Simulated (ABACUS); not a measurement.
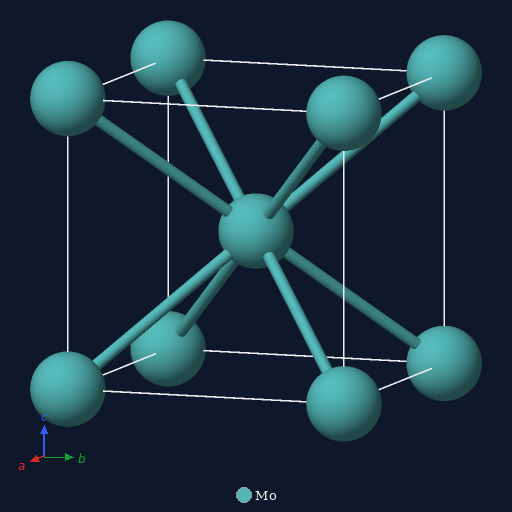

System: Mo, space group Im-3m (No. 229). The picture shows the conventional cell.

Input file:
```
INPUT_PARAMETERS
suffix              Mo
calculation         scf
basis_type          lcao
pseudo_dir          ./
orbital_dir         ./
symmetry            1
dft_functional      pbe
ecutwfc             100
pseudo_rcut         10
nspin               1
nbands              11
ks_solver           scalapack_gvx
smearing_method     fd
smearing_sigma      0.00367493
scf_thr             1e-07
scf_nmax            100
mixing_type         broyden
mixing_beta         0.7
cal_force           1
cal_stress          1
out_mul             1
```

Command:
```bash
OMP_NUM_THREADS=1 mpirun -np 4 abacus > log
```

How it was computed, with ABACUS 3.10.1: DFT in plane waves or numerical atomic orbitals with pseudopotentials, no spin polarisation; energies at scaled volumes of the given cell, shape and fractions fixed, counted from the fit's minimum, third-order Birch-Murnaghan fit. Level: PBE.

| setting | value |
| --- | --- |
| k mesh | 11×11×11 |
| occupations | Fermi–Dirac |
| smearing width | 0.05 eV |
| potentials | PseudoDojo NC SR 0.5 PBE standard |
| wave cutoff | 1361 eV |
| density cutoff | 5442 eV |
| program settings | basis DZP |

Predict the energy against volume. The volume takes the values 14.94, 15.57, 16.21, 16.85 Å³/atom.

A third-order Birch–Murnaghan fit gives V0 = 15.86 Å³/atom, B0 = 251 GPa and B′ = 3.9. The energy is 46.18 meV/atom at volume 14.94 Å³/atom and 43.57 meV/atom at 16.85 Å³/atom; the lowest computed point is at volume 15.57 Å³/atom (4.14 meV/atom), and no other minimum shows among the points.

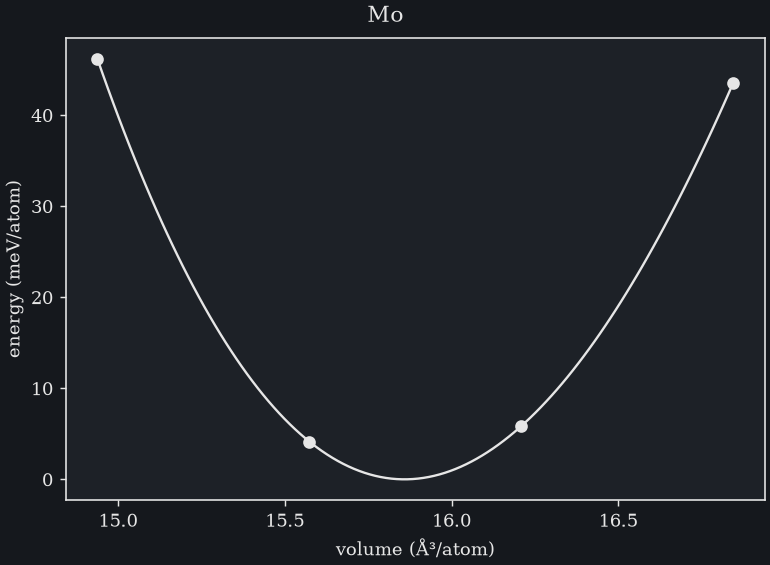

Limits of the calculation: home made orbitals.

Cost: 5 timed runs behind this (PBE equation of state) needed 3.8 to 16 s of wall time each (median 4.3 s), on 4 MPI ranks of Intel Xeon Platinum 8488C (Sapphire Rapids). The hosts were shared with other jobs, which can slow a run.
